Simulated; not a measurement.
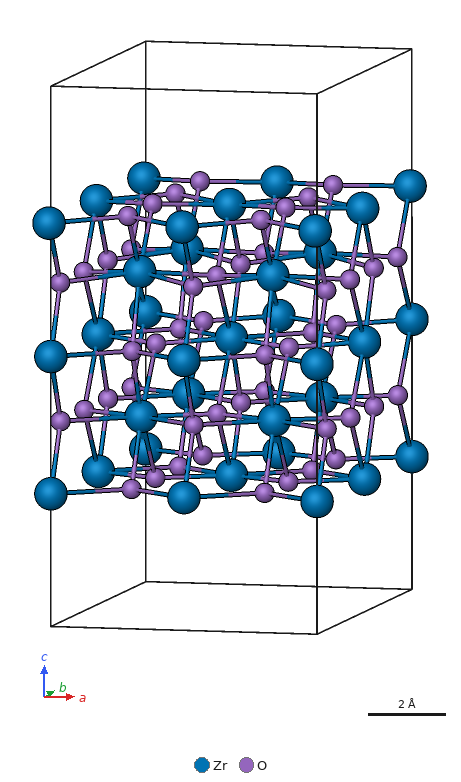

Fig. 1: The structure (ball-and-stick view of the 2 × 2 repeat of the cell, with the vacuum cut short, seen slightly off an axis).

## Single-point calculation of ZrO$_{2}$ (part 1 of 2)

System: ZrO$_{2}$ (slab, 15 atoms in the cell).
Method: DFT PBE, scalar-relativistic, plane waves, PAW, spin-polarised.

The structure derives from an entry of the Crystallography Open Database. It belongs to a series of runs on one base structure; here: the slab alone at its places under the adsorbate. Figures and captions count atoms from 1; the log counts them from 0 in places.

Input file
```yaml
crystal:
  lattice:
    - [3.5961, 0.0, 0.0]
    - [0.0, 5.177, 0.0]
    - [0.0, 0.0, 29.9721997777]
  atoms:
    - { symbol: Zr, position: [0.0, 0.0, 0.3336425112] }
    - { symbol: O, position: [0.5, 0.797, 0.3336425112] }
    - { symbol: O, position: [0.5, 0.297, 0.3336425112], spin: 0.11 }
    - { symbol: Zr, position: [0.5, 0.5, 0.3936331011] }
    - { symbol: O, position: [0.0, 0.703, 0.3936331011] }
    - { symbol: O, position: [0.0, 0.203, 0.3936331011] }
    - { symbol: Zr, position: [0.0, -0.0009546197, 0.4545962005] }
    - { symbol: O, position: [0.5, 0.8111522386, 0.451657765] }
    - { symbol: O, position: [0.5, 0.3103694099, 0.4550754501] }
    - { symbol: Zr, position: [0.5, 0.468037205, 0.5219459237] }
    - { symbol: O, position: [0.0, 0.6932231297, 0.5155314002] }
    - { symbol: O, position: [0.0, 0.1943211629, 0.5158911099] }
    - { symbol: Zr, position: [0.0, -0.0400558861, 0.5729506829] }
    - { symbol: O, position: [0.5, 0.7397952957, 0.5763636069], spin: 0.17 }
    - { symbol: O, position: [0.5, 0.2217147441, 0.5757302793], spin: 0.24 }
basis:
  ecutwfc: 420.0
  fft_grid_basis: typed
kpoints:
  mp_grid: { grid: [7, 5, 1] }
hamiltonian:
  xc: pbe
  pseudopotentials: { kind: paw }
scf:
  occupations: { method: gaussian, width: 0.05 }
output:
  forces: true
  eigenvalues: true
  populations: true
  write_density: true
  volumetric_format: npy
efield:
  axis: 3
  dipole_correction: true
  ramp_width: 0.04
magnetization:
  spin_polarized: true
```

Command:
```bash
dft run input.yaml --threads 4 --pin off --max-ram 8847MiB --backend cpu --events-out ev --progress --plain --runs-dir out
```

What the program printed
```
Engine: dft, x86_64-unknown-linux-gnu
Pseudopotentials: kind: paw
Pseudopotential: Zr, paw, valence charge 12, recommended cutoff 420 eV (normal), Zr.paw
Pseudopotential: O, paw, valence charge 6, recommended cutoff 420 eV (normal), O.paw
Functional definition: PBE
  parameter kappa = 0.804
  parameter beta = 0.06672455060314922
  exchange = pbe_x(kappa = kappa, mu = beta*pi^2/3)
  correlation = pbe_c(beta = beta)
Crystal: 15 atoms, lattice volume = 557.993 Å³
Basis set: ecut = 420 eV, 10893 PW (Γ), exchange–correlation on 50×72×432 points (8 copies of the dense FFT grid, shifted against one another)
Bands: 76, of which v1, the nominal top of the filled ones, is band 60 counted from 1 (59 counted from 0)
Symmetry: 2 space group operations
k-points: 12 of 35 (time reversal used)
Non-local potential: Zr, projectors of the file, l = 0: 3, l = 1: 2, l = 2: 2, l = 3: 2
Non-local potential: O, projectors of the file, l = 0: 2, l = 1: 2, l = 2: 1
PAW form: soft (Blöchl's): semilocal exchange-correlation on the pseudo side does not see the compensation charge
PAW one-centre angular grid: Zr, 590 points (default); XC on 64 Gauss nodes
PAW one-centre angular grid: O, 110 points (default); XC on 64 Gauss nodes
Initial density: superposition of atomic densities (neutral atoms: chi_scale 0, normalization atom)
Starting moments: Σ|m| = 0.52 μB on 3 of 15 sites
Initial wavefunctions: pseudopotential atomic-orbital guess
Functional: x = pbe(κ = 0.804, μ = 0.2195149727645171), c = pbe(β = 0.06672455060314922)
SCF iter   1: F=—  HF=-26621.410411 eV  |F-HF|=—  |Δ(HF+E_count)|=         —  Δρ=5.39e-2 (↑5.13e-2 ↓5.39e-2)  dr2=7.62e1  dr2_m=6.92e-2  M=0.000 μB ∫|m|=0.071 μB  β_m=0.30  ethr=3.10e-3  p=0.000 e·Å  D=1.63e-6 V/Å  ΔV_dip=-0.00 eV  dr2_dipole=1.22e-1  V_vac-E_F(+/−)=6.21/6.21 eV  ⟨swp⟩=8.6  Hψ=8790  notcnv=0
Mixer restart at iter 1: flushing history
efield: sawtooth ramp at fractional position 0.9350 (placed from the atoms, in the widest stretch of the axis that holds none; the zero of the levels goes with the place), width 0.0400; the density the first Hamiltonian is built on has a dipole p = 0.000 e·Å; the dipole correction subtracts the counter field D = 1.63e-6 V/Å, which shifts the + side's vacuum level by -0.00 eV against the − side's; the planar-averaged density in the ramp window peaks in size at 2.9e-6 e/Å³
preconditioner: auto → Resta (q_TF=auto, 2.112 Å⁻¹)  ε∞=2.2  [insulator: Δε(μ)=2.685 eV  Ē_g=13.099 eV  σ=0.050 eV  W_gap=1.00  n_scr=76 (ndim 8)  ℏωp=14.1 eV  f_vac=0.628  D(μ)=0.00/eV (n_scr^D=0)  ε∞_Penn≈2.2  vacuum switching on, ρ_ref=1.2e-2 e/Å³]
spin=Collinear: Resta preconditioning applied to the charge; magnetization (m = ρ↑ − ρ↓) channel mixes plain (no charge-response kernel on spin).
SCF iter   2: F=—  HF=-26612.755876 eV  |F-HF|=—  |Δ(HF+E_count)|=    8.65e0  Δρ=1.78e-2 (↑1.56e-2 ↓1.78e-2)  dr2=8.57e0  dr2_m=3.60e-2  M=0.000 μB ∫|m|=0.061 μB  β_m=0.30  ethr=3.10e-3  p=0.117 e·Å  D=3.81e-2 V/Å  ΔV_dip=-1.14 eV  dr2_dipole=5.15e-4  V_vac-E_F(+/−)=4.19/5.34 eV  ⟨swp⟩=4.0  Hψ=4609  notcnv=0  defer=228  κ⁻¹=1.0e0(r=1)
SCF iter   3: F=—  HF=-26614.947700 eV  |F-HF|=—  |Δ(HF+E_count)|=    2.19e0  Δρ=1.16e-2 (↑1.14e-2 ↓1.16e-2)  dr2=1.88e0  dr2_m=1.45e-2  M=0.000 μB ∫|m|=0.049 μB  β_m=0.30  ethr=3.10e-3  p=0.124 e·Å  D=4.02e-2 V/Å  ΔV_dip=-1.21 eV  dr2_dipole=2.37e-3  V_vac-E_F(+/−)=3.32/4.53 eV  ⟨swp⟩=2.9  Hψ=3253  notcnv=0  defer=236  κ⁻¹=1.4e-2(r=2)
SCF iter   4: F=—  HF=-26615.509442 eV  |F-HF|=—  |Δ(HF+E_count)|=   5.62e-1  Δρ=5.15e-3 (↑5.15e-3 ↓4.87e-3)  dr2=7.23e-1  dr2_m=2.61e-3  M=0.000 μB ∫|m|=0.027 μB  β_m=0.30  ethr=1.57e-3  p=0.084 e·Å  D=2.71e-2 V/Å  ΔV_dip=-0.81 eV  dr2_dipole=2.83e-3  V_vac-E_F(+/−)=3.04/3.85 eV  ⟨swp⟩=2.9  Hψ=2754  notcnv=0  defer=236
density mixer auto → msr1: gapped (density of states about μ 0.06 of a free-electron gas's, 76 screened modes)
SCF iter   5: F=—  HF=-26615.452299 eV  |F-HF|=—  |Δ(HF+E_count)|=   5.71e-2  Δρ=3.19e-3 (↑3.19e-3 ↓3.05e-3)  dr2=2.19e-1  dr2_m=1.47e-4  M=0.000 μB ∫|m|=0.011 μB  β_m=0.33  ethr=6.03e-4  p=0.106 e·Å  D=3.44e-2 V/Å  ΔV_dip=-1.03 eV  dr2_dipole=7.99e-4  V_vac-E_F(+/−)=2.37/3.40 eV  ⟨swp⟩=4.0  Hψ=3115  notcnv=0  defer=258
SCF iter   6: F=—  HF=-26615.443559 eV  |F-HF|=—  |Δ(HF+E_count)|=   8.74e-3  Δρ=1.05e-3 (↑1.05e-3 ↓9.91e-4)  dr2=2.64e-2  dr2_m=3.05e-5  M=0.000 μB ∫|m|=0.006 μB  β_m=0.47  ethr=1.82e-4  p=0.101 e·Å  D=3.28e-2 V/Å  ΔV_dip=-0.98 eV  dr2_dipole=4.59e-5  V_vac-E_F(+/−)=2.35/3.33 eV  ⟨swp⟩=2.2  Hψ=2609  notcnv=0  defer=258
SCF iter   7: F=—  HF=-26615.452630 eV  |F-HF|=—  |Δ(HF+E_count)|=   9.07e-3  Δρ=4.07e-4 (↑4.07e-4 ↓3.91e-4)  dr2=4.03e-3  dr2_m=3.84e-6  M=0.000 μB ∫|m|=0.003 μB  β_m=0.46  ethr=2.20e-5  p=0.102 e·Å  D=3.32e-2 V/Å  ΔV_dip=-1.00 eV  dr2_dipole=3.47e-5  V_vac-E_F(+/−)=2.31/3.30 eV  ⟨swp⟩=2.0  Hψ=2453  notcnv=0  defer=258
SCF iter   8: F=—  HF=-26615.455043 eV  |F-HF|=—  |Δ(HF+E_count)|=   2.41e-3  Δρ=1.42e-4 (↑1.42e-4 ↓1.41e-4)  dr2=4.00e-4  dr2_m=1.05e-6  M=0.000 μB ∫|m|=0.001 μB  β_m=0.61  ethr=3.36e-6  p=0.101 e·Å  D=3.28e-2 V/Å  ΔV_dip=-0.98 eV  dr2_dipole=9.93e-8  V_vac-E_F(+/−)=2.31/3.29 eV  ⟨swp⟩=2.0  Hψ=2667  notcnv=0  defer=258
SCF iter   9: F=—  HF=-26615.455398 eV  |F-HF|=—  |Δ(HF+E_count)|=   3.55e-4  Δρ=5.30e-5 (↑4.55e-5 ↓5.30e-5)  dr2=6.94e-5  dr2_m=3.19e-7  M=0.000 μB ∫|m|=0.000 μB  β_m=0.60  ethr=3.33e-7  p=0.102 e·Å  D=3.29e-2 V/Å  ΔV_dip=-0.99 eV  dr2_dipole=6.84e-8  V_vac-E_F(+/−)=2.30/3.29 eV  ⟨swp⟩=2.0  Hψ=3004  notcnv=0  defer=258
SCF iter  10: F=—  HF=-26615.455413 eV  |F-HF|=—  |Δ(HF+E_count)|=   1.47e-5  Δρ=1.89e-5 (↑1.80e-5 ↓1.89e-5)  dr2=8.31e-6  dr2_m=5.81e-8  M=0.000 μB ∫|m|=0.000 μB  β_m=0.58  ethr=5.79e-8  p=0.101 e·Å  D=3.29e-2 V/Å  ΔV_dip=-0.99 eV  dr2_dipole=3.64e-8  V_vac-E_F(+/−)=2.30/3.29 eV  ⟨swp⟩=2.0  Hψ=2741  notcnv=0  defer=258
SCF iter  11: F=—  HF=-26615.455416 eV  |F-HF|=—  |Δ(HF+E_count)|=   2.90e-6  Δρ=8.08e-6 (↑7.79e-6 ↓8.08e-6)  dr2=1.28e-6  dr2_m=6.49e-9  M=0.000 μB ∫|m|=0.000 μB  β_m=0.54  ethr=6.92e-9  p=0.101 e·Å  D=3.29e-2 V/Å  ΔV_dip=-0.99 eV  dr2_dipole=3.11e-10  V_vac-E_F(+/−)=2.30/3.29 eV  ⟨swp⟩=2.0  Hψ=2675  notcnv=0  defer=258
SCF iter  12: F=—  HF=-26615.455416 eV  |F-HF|=—  |Δ(HF+E_count)|=   5.10e-7  Δρ=3.75e-6 (↑3.62e-6 ↓3.75e-6)  dr2=2.16e-7  dr2_m=1.31e-9  M=0.000 μB ∫|m|=0.000 μB  β_m=0.54  ethr=1.06e-9  p=0.101 e·Å  D=3.29e-2 V/Å  ΔV_dip=-0.99 eV  dr2_dipole=3.18e-9  V_vac-E_F(+/−)=2.30/3.29 eV  ⟨swp⟩=2.0  Hψ=2746  notcnv=0  defer=258
SCF iter  13: F=—  HF=-26615.455417 eV  |F-HF|=—  |Δ(HF+E_count)|=   1.94e-7  Δρ=1.50e-6 (↑1.41e-6 ↓1.50e-6)  dr2=3.13e-8  dr2_m=2.51e-10  M=0.000 μB ∫|m|=0.000 μB  β_m=0.64  ethr=1.80e-10  p=0.101 e·Å  D=3.29e-2 V/Å  ΔV_dip=-0.99 eV  dr2_dipole=5.44e-10  V_vac-E_F(+/−)=2.30/3.29 eV  ⟨swp⟩=2.0  Hψ=2666  notcnv=0  defer=258
SCF iter  14: F=-26615.455417 eV  HF=-26615.455417 eV  |F-HF|=9.75e-9  |Δ(HF+E_count)|=   6.47e-8  Δρ=8.88e-7 (↑8.88e-7 ↓8.44e-7)  dr2=1.69e-8  dr2_m=2.63e-11  M=0.000 μB ∫|m|=0.000 μB  ethr=2.61e-11  p=0.101 e·Å  D=3.29e-2 V/Å  ΔV_dip=-0.99 eV  dr2_dipole=1.16e-9  V_vac-E_F(+/−)=2.30/3.29 eV  ⟨swp⟩=26.5  Hψ=13546  notcnv=0
SCF 1 converged in 14 iterations: F = -26615.455417 eV  dr2 = 1.69e-8
  greatest PAW one-centre occupation: 0.995 electrons in one spin orbital (limit 2), on the Zr atom at site 12 (counted from 0), in its partial waves of l = 0
```

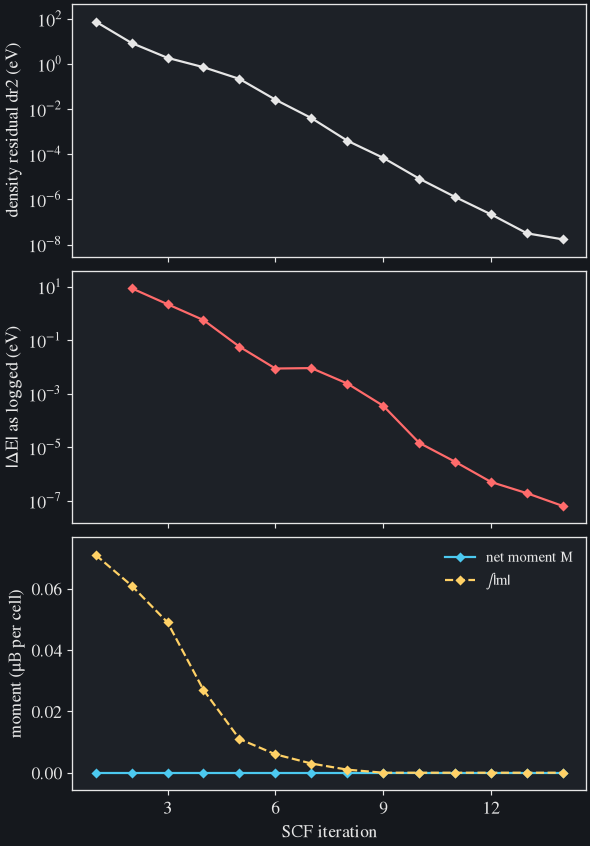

Fig. 2: Convergence of the self-consistent field: density residual dr2, size of the energy change and magnetic moment against the SCF iteration. The residual falls at every step. The net moment stays at 0.0 μB per cell, and ∫|m| falls to zero.

```
WARN: the starting moments were not kept: the SCF closed with an absolute magnetisation of 7.1e-6 μB, where they sum to 0.52 μB in size (3 sites). That is at most 0.1 of that sum. Measured as dr2_m measures the in/out step, that magnetisation stands 7.9e-12 eV from none, at or under the dr2_threshold of 1.0e-7 eV: it is no larger than a step whose dr2_m would equal this threshold. The system may hold no moment; this SCF shows only that its start led to no more than that. To try another start: raise the starting moments (crystal.atoms[].spin, magnetization.per_species, magnetization.initial_magnetization, or on a non-collinear deck that types none of these the spinor_matrix: blocks that start its atoms; where the total moment is fixed, keep their sum and leave initial_magnetization as it is; typed ones take the place of any that the run laid by itself, positive ones on a crystal's lanthanoids without a Hubbard term where scf.initial_density.shell_occupations: [] is typed) or, if the notice of its spin-set hold's release reads "site moments contracting" or "site moments show no strong build", lengthen the hold (scf.mixing.spin_hold: { on: { confirm: 4 } }). Each may lead to a state that holds a moment. A second SCF, from the converged charge density, with the starting moments and any scf.initial_density.shell_occupations laid on it anew, would have followed, and was not run: the deck does not ask for one (magnetization.retry_lost_moments is false, the default). To let it run, set magnetization.retry_lost_moments: true and run the deck again, where that key's refused combinations let it; where memory then withholds it, that run's warning says so.
SCF converged after 14 iterations
Magnetization: 0.0000 μB (60.0000 up, 60.0000 down)
Absolute magnetization: 0.0000 μB (∫|ρ↑−ρ↓|, with the PAW one-centre terms)
Spin contamination: 0.0000 ħ² per cell (⟨S²⟩ above its minimum at these occupations)
Per-site moments (μB) at R_I (Å): [(-1.9450755795150146e-7, 0.85909397172018), (3.678462148401623e-9, 0.8590939912130202), (1.2550342712201394e-6, 0.85909397172018), (-1.1116695060092576e-7, 0.85909397172018), (5.7619182378725676e-8, 0.8590939912130204), (6.095571205930949e-8, 0.85909397172018), (-1.1411671610380592e-8, 0.8440570529507998), (-2.9047192536022924e-8, 0.8440570529507998), (8.751197655479646e-8, 0.8608432543893815), (-1.2779048544835709e-7, 0.8478678726833441), (2.105600899198314e-7, 0.8874990246507752), (1.834686905299347e-7, 0.8649775740665511), (-2.776320555532982e-7, 0.8649775740665511), (5.02662003902973e-7, 0.879156199072542), (1.0030861027728343e-6, 0.8478678726833441)]
Free energy (F): -26615.455417 eV
Harris-Foulkes:  -26615.455417 eV  (|F-HF|=9.75e-9)
```

Timing: the PBE single point behind this (15 atoms in its input) needed 28 s (wall time) on 4 threads of Intel Xeon 6975P-C (Granite Rapids), with a peak memory of 1.7 GiB. The host was shared, so the time is rough. The program was a development build.
